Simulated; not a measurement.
Run report: Ta16O, geometry relaxation (part 1 of 3)

Ta16O (slab, 17 atoms in the cell), computed with DFT PBE, scalar-relativistic, plane waves, PAW, PAW set soft_1, no spin polarisation.

The structure derives from an entry of the Crystallography Open Database. The input holds or restrains some coordinates. Forces given for the steps count only the free coordinates. Figures and captions count atoms from 1; the log counts them from 0 in places.

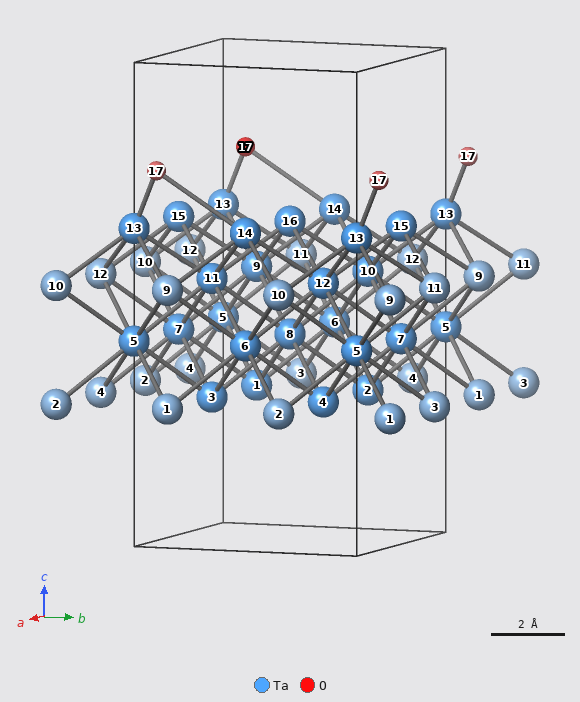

*The starting structure (ball-and-stick view of the cell of the calculation, with the vacuum cut short, seen slightly off an axis; neighbours outside the cell are drawn fainter; atoms are numbered from 1 in the order of the input). An atom can appear more than once, as a periodic image.*

### The input
```yaml
crystal:
  lattice:
    - [6.6379342676, 0.0, 0.0]
    - [0.0, 6.6379342676, 0.0]
    - [0.0, 0.0, 20.2996557945]
  atoms:
    - { symbol: Ta, position: [0.25, 0.25, 0.1970476761] }
    - { symbol: Ta, position: [0.25, 0.75, 0.1970476761] }
    - { symbol: Ta, position: [0.75, 0.25, 0.1970476761] }
    - { symbol: Ta, position: [0.75, 0.75, 0.1970476761] }
    - { symbol: Ta, position: [0.0, 0.0, 0.2787970212] }
    - { symbol: Ta, position: [0.0, 0.5, 0.2787970212] }
    - { symbol: Ta, position: [0.5, 0.0, 0.2787970212] }
    - { symbol: Ta, position: [0.5, 0.5, 0.2787970212] }
    - { symbol: Ta, position: [0.25, 0.25, 0.3599139039] }
    - { symbol: Ta, position: [0.25, 0.75, 0.3599139039] }
    - { symbol: Ta, position: [0.75, 0.25, 0.3599139039] }
    - { symbol: Ta, position: [0.75, 0.75, 0.3599139039] }
    - { symbol: Ta, position: [0.0, 0.0, 0.4334879312] }
    - { symbol: Ta, position: [0.0, 0.5, 0.4334879312] }
    - { symbol: Ta, position: [0.5, 0.0, 0.4334879312] }
    - { symbol: Ta, position: [0.5, 0.5, 0.4334879312] }
    - { symbol: O, position: [0.0625, 0.125, 0.5162479552] }
basis:
  ecutwfc: 420
kpoints:
  mp_grid: { grid: [4, 4, 1] }
hamiltonian:
  xc: pbe
  pseudopotentials: { kind: paw, paw: { folder: soft_1 } }
scf:
  occupations: { method: gaussian, width: 0.1 }
output:
  forces: true
  eigenvalues: true
  write_density: true
  write_potential: true
  elf: true
  volumetric_format: npy
relax:
  adjacent_minimum: "off"
  f_tol: 0.025
  max_steps: 16
  constraints:
    - { sites: [0, 1, 2, 3, 4, 5, 6, 7, 8, 9, 10, 11, 12, 13, 14, 15] }
    - { sites: [16], fix: xy }
efield:
  axis: 3
  dipole_correction: true
  ramp_width: 0.04
```

Run on 4 threads of Arm Neoverse V1, 24 GiB of memory available, shared host.

Command:
```bash
dft run input.yaml --threads 4 --pin off --max-ram 12288MiB --backend cpu --events-out ev --progress --plain --runs-dir out
```

### What the program printed
```
Engine: dft, aarch64-unknown-linux-gnu
Pseudopotentials: kind: paw
Pseudopotential: Ta, paw, valence charge 13, recommended cutoff 420 eV (normal), [file]
Pseudopotential: O, paw, valence charge 6, recommended cutoff 420 eV (normal), [file]
Functional definition: PBE
  parameter kappa = 0.804
  parameter beta = 0.06672455060314922
  exchange = pbe_x(kappa = kappa, mu = beta*pi^2/3)
  correlation = pbe_c(beta = beta)
Crystal: 17 atoms, lattice volume = 894.447 Å³
Basis set: ecut = 420 eV, 17475 PW (Γ), exchange–correlation on 90×90×288 points (8 copies of the dense FFT grid, shifted against one another)
Bands: 129, of which v1, the nominal top of the filled ones, is band 107 counted from 1 (106 counted from 0)
Symmetry: 1 space group operations
Space group: P1 (ITA 1), of the structure as read, at distance tolerance 9.6e-5 Å
k-points: 10 of 16 (time reversal used)
Non-local potential: Ta, projectors of the file, l = 0: 3, l = 1: 2, l = 2: 2, l = 3: 1
Non-local potential: O, projectors of the file, l = 0: 2, l = 1: 2, l = 2: 1
PAW form: soft (Blöchl's): semilocal exchange-correlation on the pseudo side does not see the compensation charge
PAW one-centre angular grid: Ta, 590 points (default); XC on 64 Gauss nodes
PAW one-centre angular grid: O, 110 points (default); XC on 64 Gauss nodes
Initial density: superposition of atomic densities (neutral atoms: chi_scale 0, normalization atom)
Initial wavefunctions: pseudopotential atomic-orbital guess
Functional: x = pbe(κ = 0.804, μ = 0.2195149727645171), c = pbe(β = 0.06672455060314922)
SCF iter   1: F=—  HF=-159503.800285 eV  |F-HF|=—  |Δ(HF+E_count)|=         —  Δρ=5.43e-2  dr2=1.71e2  ethr=3.10e-3  p=-0.000 e·Å  D=-1.59e-6 V/Å  ΔV_dip=0.00 eV  dr2_dipole=1.27e1  V_vac-E_F(+/−)=6.83/6.83 eV  ⟨swp⟩=9.6  Hψ=6608  notcnv=0
efield: sawtooth ramp at fractional position 0.8366 (placed from the atoms, in the widest stretch of the axis that holds none; the zero of the levels goes with the place), width 0.0400; the density the first Hamiltonian is built on has a dipole p = -0.000 e·Å; the dipole correction subtracts the counter field D = -1.59e-6 V/Å, which shifts the + side's vacuum level by +0.00 eV against the − side's; the planar-averaged density in the ramp window peaks in size at 2.5e-6 e/Å³
preconditioner: auto → LDOS  [metal: Δε(μ)=0.028 eV  Ē_g=4.413 eV  σ=0.100 eV  W_gap=0.15  n_scr=160 (ndim 8)  ℏωp=11.4 eV  f_vac=0.547  D(μ)=9.77/eV (n_scr^D=48)  β→1.0]
SCF iter   2: F=—  HF=-159570.358314 eV  |F-HF|=—  |Δ(HF+E_count)|=    6.66e1  Δρ=1.43e-1  dr2=2.41e3  ethr=3.10e-3  p=-1.554 e·Å  D=-3.14e-1 V/Å  ΔV_dip=6.38 eV  dr2_dipole=1.09e3  V_vac-E_F(+/−)=3.52/-2.86 eV  ⟨swp⟩=17.0  Hψ=12000  notcnv=0  defer=98  recentre
SCF iter   3: F=—  HF=-159490.559089 eV  |F-HF|=—  |Δ(HF+E_count)|=    7.98e1  Δρ=3.17e-2  dr2=6.65e1  ethr=3.10e-3  p=-0.043 e·Å  D=-8.75e-3 V/Å  ΔV_dip=0.18 eV  dr2_dipole=8.22e0  V_vac-E_F(+/−)=6.09/5.97 eV  ⟨swp⟩=12.7  Hψ=6317  notcnv=0  defer=97
SCF iter   4: F=—  HF=-159484.959231 eV  |F-HF|=—  |Δ(HF+E_count)|=    5.60e0  Δρ=6.99e-3  dr2=1.14e0  ethr=3.10e-3  p=0.493 e·Å  D=9.97e-2 V/Å  ΔV_dip=-2.02 eV  dr2_dipole=5.74e-1  V_vac-E_F(+/−)=4.78/6.78 eV  ⟨swp⟩=8.2  Hψ=3332  notcnv=0  defer=92
SCF iter   5: F=—  HF=-159484.768835 eV  |F-HF|=—  |Δ(HF+E_count)|=   1.90e-1  Δρ=2.45e-3  dr2=4.34e-1  ethr=5.33e-4  p=0.245 e·Å  D=4.95e-2 V/Å  ΔV_dip=-1.00 eV  dr2_dipole=2.70e-1  V_vac-E_F(+/−)=4.82/5.81 eV  ⟨swp⟩=3.2  Hψ=1918  notcnv=0  defer=91
SCF iter   6: F=—  HF=-159484.717314 eV  |F-HF|=—  |Δ(HF+E_count)|=   5.15e-2  Δρ=2.31e-3  dr2=1.35e-1  ethr=2.03e-4  p=0.016 e·Å  D=3.22e-3 V/Å  ΔV_dip=-0.07 eV  dr2_dipole=4.89e-2  V_vac-E_F(+/−)=4.77/4.83 eV  ⟨swp⟩=2.1  Hψ=1674  notcnv=0  defer=89
SCF iter   7: F=—  HF=-159484.704674 eV  |F-HF|=—  |Δ(HF+E_count)|=   1.26e-2  Δρ=1.07e-3  dr2=3.95e-2  ethr=6.33e-5  p=-0.132 e·Å  D=-2.68e-2 V/Å  ΔV_dip=0.54 eV  dr2_dipole=8.45e-3  V_vac-E_F(+/−)=4.69/4.14 eV  ⟨swp⟩=3.0  Hψ=1788  notcnv=0  defer=89
SCF iter   8: F=—  HF=-159484.703947 eV  |F-HF|=—  |Δ(HF+E_count)|=   7.27e-4  Δρ=6.00e-4  dr2=3.11e-2  ethr=1.84e-5  p=-0.186 e·Å  D=-3.76e-2 V/Å  ΔV_dip=0.76 eV  dr2_dipole=9.14e-3  V_vac-E_F(+/−)=4.67/3.91 eV  ⟨swp⟩=2.1  Hψ=1607  notcnv=0  defer=89
SCF iter   9: F=—  HF=-159484.702115 eV  |F-HF|=—  |Δ(HF+E_count)|=   1.83e-3  Δρ=2.11e-4  dr2=7.19e-3  ethr=1.45e-5  p=-0.192 e·Å  D=-3.89e-2 V/Å  ΔV_dip=0.79 eV  dr2_dipole=4.01e-3  V_vac-E_F(+/−)=4.68/3.89 eV  ⟨swp⟩=1.4  Hψ=1235  notcnv=0  defer=89
SCF iter  10: F=—  HF=-159484.702244 eV  |F-HF|=—  |Δ(HF+E_count)|=   1.29e-4  Δρ=5.92e-5  dr2=1.22e-4  ethr=3.36e-6  p=-0.163 e·Å  D=-3.30e-2 V/Å  ΔV_dip=0.67 eV  dr2_dipole=3.45e-5  V_vac-E_F(+/−)=4.69/4.02 eV  ⟨swp⟩=2.4  Hψ=1730  notcnv=0  defer=89
SCF iter  11: F=—  HF=-159484.702299 eV  |F-HF|=—  |Δ(HF+E_count)|=   5.53e-5  Δρ=2.82e-5  dr2=3.91e-5  ethr=5.68e-8  p=-0.160 e·Å  D=-3.23e-2 V/Å  ΔV_dip=0.66 eV  dr2_dipole=2.82e-6  V_vac-E_F(+/−)=4.68/4.03 eV  ⟨swp⟩=3.5  Hψ=1905  notcnv=0  defer=89
SCF iter  12: F=-159484.702296 eV  HF=-159484.702297 eV  |F-HF|=1.01e-6  |Δ(HF+E_count)|=   2.04e-6  Δρ=8.86e-6  dr2=1.89e-6  ethr=7.30e-9  p=-0.159 e·Å  D=-3.22e-2 V/Å  ΔV_dip=0.65 eV  dr2_dipole=3.92e-8  V_vac-E_F(+/−)=4.68/4.03 eV  ⟨swp⟩=34.2  Hψ=17023  notcnv=0
SCF 1 converged in 12 iterations: F = -159484.702296 eV  dr2 = 1.89e-6
  Residual-converged pass: ⟨swp⟩=1.0  Hψ=1330  notcnv=0  max |occ|·‖R‖ = 7.0e-9 eV (tolerance 1.0e-8 eV)  dr2=1.89e-6  dr2_onsite=1.30e-8  max |Δocc| = 3.1e-11
  greatest PAW one-centre occupation: 0.999 electrons in one spin orbital (limit 2), on the Ta atom at site 12 (counted from 0), in its partial waves of l = 0
relax step   1: F+E_penalty+E_count = -159484.70229613 eV  Δ(F+E_penalty+E_count) = +0.000e0 eV  max|allowed force component| = 2.611e0 eV/Å  Δτ_max = 0.0000 Å  (12 SCF iters, dr2 threshold 1.56e-5 eV, accepted)
Initial density: handed on by an earlier stage of this run
Initial wavefunctions: those handed on with the density
iter 1 solved again at ethr=3.98e-5 eV; its pass at ethr=3.10e-3 eV (dr2=8.52e-2 eV) is discarded
SCF iter   1: F=—  HF=-159484.913735 eV  |F-HF|=—  |Δ(HF+E_count)|=         —  Δρ=2.97e-3  dr2=8.70e-2  ethr=3.98e-5  p=-0.159 e·Å  D=-3.22e-2 V/Å  ΔV_dip=0.65 eV  dr2_dipole=7.67e-3  V_vac-E_F(+/−)=4.68/4.03 eV  ⟨swp⟩=2.0  Hψ=4037  notcnv=0  defer=80
efield: sawtooth ramp at fractional position 0.8337 (placed anew in the vacuum of the place that an earlier solve handed on: the zero of the levels moves with the ramp), width 0.0400; the density the first Hamiltonian is built on has a dipole p = -0.159 e·Å; the dipole correction subtracts the counter field D = -3.22e-2 V/Å, which shifts the + side's vacuum level by +0.65 eV against the − side's; the planar-averaged density in the ramp window peaks in size at 6.8e-6 e/Å³
preconditioner: auto → LDOS  [metal: Δε(μ)=0.009 eV  Ē_g=3.391 eV  σ=0.100 eV  W_gap=0.05  n_scr=160 (ndim 8)  ℏωp=11.4 eV  f_vac=0.556  D(μ)=14.62/eV (n_scr^D=74)  β→1.0]
SCF iter   2: F=—  HF=-159484.892906 eV  |F-HF|=—  |Δ(HF+E_count)|=   2.08e-2  Δρ=1.38e-3  dr2=3.73e-2  ethr=3.98e-5  p=-0.082 e·Å  D=-1.66e-2 V/Å  ΔV_dip=0.34 eV  dr2_dipole=2.92e-3  V_vac-E_F(+/−)=4.37/4.03 eV  ⟨swp⟩=3.0  Hψ=2494  notcnv=0  defer=80
SCF iter   3: F=—  HF=-159484.885679 eV  |F-HF|=—  |Δ(HF+E_count)|=   7.23e-3  Δρ=3.23e-4  dr2=1.59e-3  ethr=1.74e-5  p=-0.101 e·Å  D=-2.05e-2 V/Å  ΔV_dip=0.42 eV  dr2_dipole=2.34e-7  V_vac-E_F(+/−)=4.44/4.03 eV  ⟨swp⟩=2.2  Hψ=2027  notcnv=0  defer=81
SCF iter   4: F=—  HF=-159484.885509 eV  |F-HF|=—  |Δ(HF+E_count)|=   1.70e-4  Δρ=9.04e-5  dr2=2.09e-4  ethr=7.44e-7  p=-0.100 e·Å  D=-2.01e-2 V/Å  ΔV_dip=0.41 eV  dr2_dipole=2.26e-5  V_vac-E_F(+/−)=4.44/4.03 eV  ⟨swp⟩=3.0  Hψ=2290  notcnv=0  defer=81
SCF iter   5: F=-159484.885495 eV  HF=-159484.885514 eV  |F-HF|=1.89e-5  |Δ(HF+E_count)|=   4.92e-6  Δρ=3.59e-5  dr2=2.50e-5  ethr=4.67e-8  p=-0.099 e·Å  D=-2.00e-2 V/Å  ΔV_dip=0.41 eV  dr2_dipole=2.41e-6  V_vac-E_F(+/−)=4.43/4.03 eV  ⟨swp⟩=23.3  Hψ=13643  notcnv=0
SCF 2 converged in 5 iterations: F = -159484.885495 eV  dr2 = 2.50e-5
relax step   2: F+E_penalty+E_count = -159484.88549488 eV  Δ(F+E_penalty+E_count) = -1.832e-1 eV  max|allowed force component| = 2.603e-1 eV/Å  Δτ_max = 0.1195 Å  (5 SCF iters, dr2 threshold 1.00e-4 eV, accepted)
SCF iter   1: F=—  HF=-159484.887218 eV  |F-HF|=—  |Δ(HF+E_count)|=         —  Δρ=2.98e-4  dr2=9.16e-4  ethr=3.64e-6  p=-0.099 e·Å  D=-2.00e-2 V/Å  ΔV_dip=0.41 eV  dr2_dipole=7.26e-5  V_vac-E_F(+/−)=4.43/4.03 eV  ⟨swp⟩=2.7  Hψ=2360  notcnv=0  defer=1
efield: sawtooth ramp at fractional position 0.8337 (handed on by an earlier solve), width 0.0400; the density the first Hamiltonian is built on has a dipole p = -0.099 e·Å; the dipole correction subtracts the counter field D = -2.00e-2 V/Å, which shifts the + side's vacuum level by +0.41 eV against the − side's; the planar-averaged density in the ramp window peaks in size at 6.5e-6 e/Å³
preconditioner: auto → LDOS  [metal: Δε(μ)=0.009 eV  Ē_g=3.394 eV  σ=0.100 eV  W_gap=0.05  n_scr=160 (ndim 8)  ℏωp=11.4 eV  f_vac=0.556  D(μ)=14.36/eV (n_scr^D=74)  β→1.0]
SCF iter   2: F=—  HF=-159484.886929 eV  |F-HF|=—  |Δ(HF+E_count)|=   2.89e-4  Δρ=1.49e-4  dr2=4.16e-4  ethr=4.28e-7  p=-0.092 e·Å  D=-1.86e-2 V/Å  ΔV_dip=0.38 eV  dr2_dipole=2.84e-5  V_vac-E_F(+/−)=4.41/4.03 eV  ⟨swp⟩=3.0  Hψ=2601  notcnv=0  defer=1
SCF iter   3: F=—  HF=-159484.886865 eV  |F-HF|=—  |Δ(HF+E_count)|=   6.42e-5  Δρ=3.82e-5  dr2=2.38e-5  ethr=1.94e-7  p=-0.094 e·Å  D=-1.90e-2 V/Å  ΔV_dip=0.38 eV  dr2_dipole=8.91e-9  V_vac-E_F(+/−)=4.41/4.03 eV  ⟨swp⟩=2.0  Hψ=1701  notcnv=0  defer=1
SCF iter   4: F=—  HF=-159484.886864 eV  |F-HF|=—  |Δ(HF+E_count)|=   1.06e-6  Δρ=1.16e-5  dr2=4.31e-6  ethr=1.98e-9  p=-0.094 e·Å  D=-1.89e-2 V/Å  ΔV_dip=0.38 eV  dr2_dipole=4.27e-7  V_vac-E_F(+/−)=4.41/4.03 eV  ⟨swp⟩=19.8  Hψ=13629  notcnv=0
SCF iter   5: F=-159484.886864 eV  HF=-159484.886864 eV  |F-HF|=3.24e-7  |Δ(HF+E_count)|=   4.20e-7  Δρ=5.94e-6  dr2=5.43e-7  ethr=1.98e-9  p=-0.093 e·Å  D=-1.89e-2 V/Å  ΔV_dip=0.38 eV  dr2_dipole=4.49e-8  V_vac-E_F(+/−)=4.41/4.03 eV  ⟨swp⟩=12.0  Hψ=9962  notcnv=0
SCF 3 converged in 5 iterations: F = -159484.886864 eV  dr2 = 5.43e-7
relax step   3: F+E_penalty+E_count = -159484.88686396 eV  Δ(F+E_penalty+E_count) = -1.369e-3 eV  max|allowed force component| = 2.553e-2 eV/Å  Δτ_max = 0.0113 Å  (5 SCF iters, dr2 threshold 4.24e-6 eV, accepted)
SCF iter   1: F=—  HF=-159484.886863 eV  |F-HF|=—  |Δ(HF+E_count)|=         —  Δρ=2.77e-5  dr2=1.03e-5  ethr=3.32e-8  p=-0.093 e·Å  D=-1.89e-2 V/Å  ΔV_dip=0.38 eV  dr2_dipole=1.23e-6  V_vac-E_F(+/−)=4.41/4.03 eV  ⟨swp⟩=2.5  Hψ=2337  notcnv=0
efield: sawtooth ramp at fractional position 0.8337 (handed on by an earlier solve), width 0.0400; the density the first Hamiltonian is built on has a dipole p = -0.093 e·Å; the dipole correction subtracts the counter field D = -1.89e-2 V/Å, which shifts the + side's vacuum level by +0.38 eV against the − side's; the planar-averaged density in the ramp window peaks in size at 6.5e-6 e/Å³
preconditioner: auto → LDOS  [metal: Δε(μ)=0.009 eV  Ē_g=3.394 eV  σ=0.100 eV  W_gap=0.05  n_scr=160 (ndim 8)  ℏωp=11.4 eV  f_vac=0.556  D(μ)=14.33/eV (n_scr^D=74)  β→1.0]
SCF iter   2: F=—  HF=-159484.886877 eV  |F-HF|=—  |Δ(HF+E_count)|=   1.46e-5  Δρ=1.88e-5  dr2=5.61e-6  ethr=4.83e-9  p=-0.094 e·Å  D=-1.90e-2 V/Å  ΔV_dip=0.39 eV  dr2_dipole=1.67e-7  V_vac-E_F(+/−)=4.41/4.03 eV  ⟨swp⟩=3.0  Hψ=2595  notcnv=0
SCF iter   3: F=—  HF=-159484.886877 eV  |F-HF|=—  |Δ(HF+E_count)|=   4.88e-7  Δρ=3.53e-6  dr2=1.29e-7  ethr=2.62e-9  p=-0.094 e·Å  D=-1.90e-2 V/Å  ΔV_dip=0.39 eV  dr2_dipole=2.79e-9  V_vac-E_F(+/−)=4.41/4.03 eV  ⟨swp⟩=2.0  Hψ=1879  notcnv=0
SCF iter   4: F=-159484.886877 eV  HF=-159484.886877 eV  |F-HF|=2.10e-9  |Δ(HF+E_count)|=   6.81e-9  Δρ=6.84e-7  dr2=5.04e-9  ethr=4.67e-11  p=-0.094 e·Å  D=-1.90e-2 V/Å  ΔV_dip=0.39 eV  dr2_dipole=6.46e-11  V_vac-E_F(+/−)=4.41/4.03 eV  ⟨swp⟩=14.1  Hψ=9844  notcnv=0
SCF 4 converged in 4 iterations: F = -159484.886877 eV  dr2 = 5.04e-9
relax step   4: F+E_penalty+E_count = -159484.88687666 eV  Δ(F+E_penalty+E_count) = -1.270e-5 eV  max|allowed force component| = 5.304e-4 eV/Å  Δτ_max = 0.0010 Å  (4 SCF iters, accepted)
```

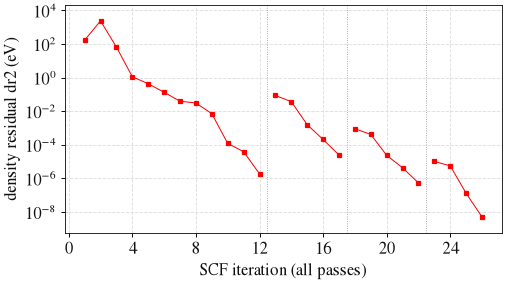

*Convergence of the self-consistent field: density residual dr2 against the SCF iteration. The dotted lines part the SCF passes of the relaxation: geometry steps, rejected trials and re-solves on a re-selected basis.*

The passes take 12, 5, 5 and 4 iterations.

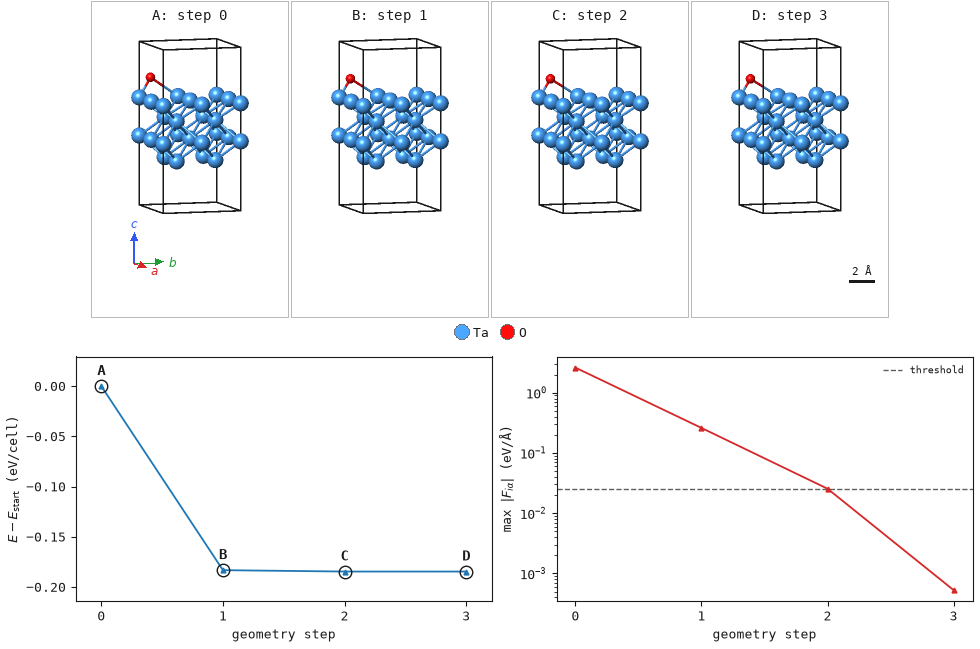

*Frames of the restrained relaxation (ball-and-stick view of the cell of the calculation, with the vacuum cut short, seen slightly off an axis) above the curves, on which the letters mark them (the first geometry is step 0 here and step 1 in the log).*

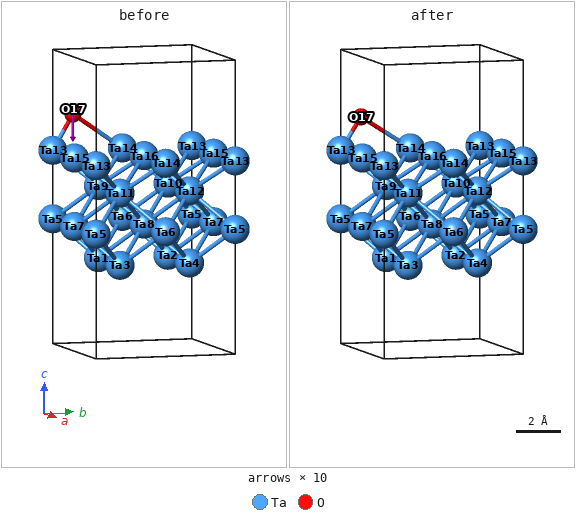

*Before (left) and after (right) the restrained relaxation, at one scale (ball-and-stick view of the cell of the calculation, with the vacuum cut short, seen slightly off an axis). The pink arrows give the displacements, magnified 10 times.*

After 3 geometry steps the energy has fallen by 0.185 eV per cell of the calculation. The largest force component goes from 2.6 to 0.00053 eV/Å. The atom that moves furthest is O17 (0.13 Å). Ta stays in place. The cell stays as it was. Distances before and after: Ta13–O17 1.919 → 1.807 Å, Ta14–O17 3.032 → 2.962 Å. Among the angles that change: Ta13–O17–Ta14 80.8° → 84.5°. (Atoms are counted from 1 in the order of the input.)
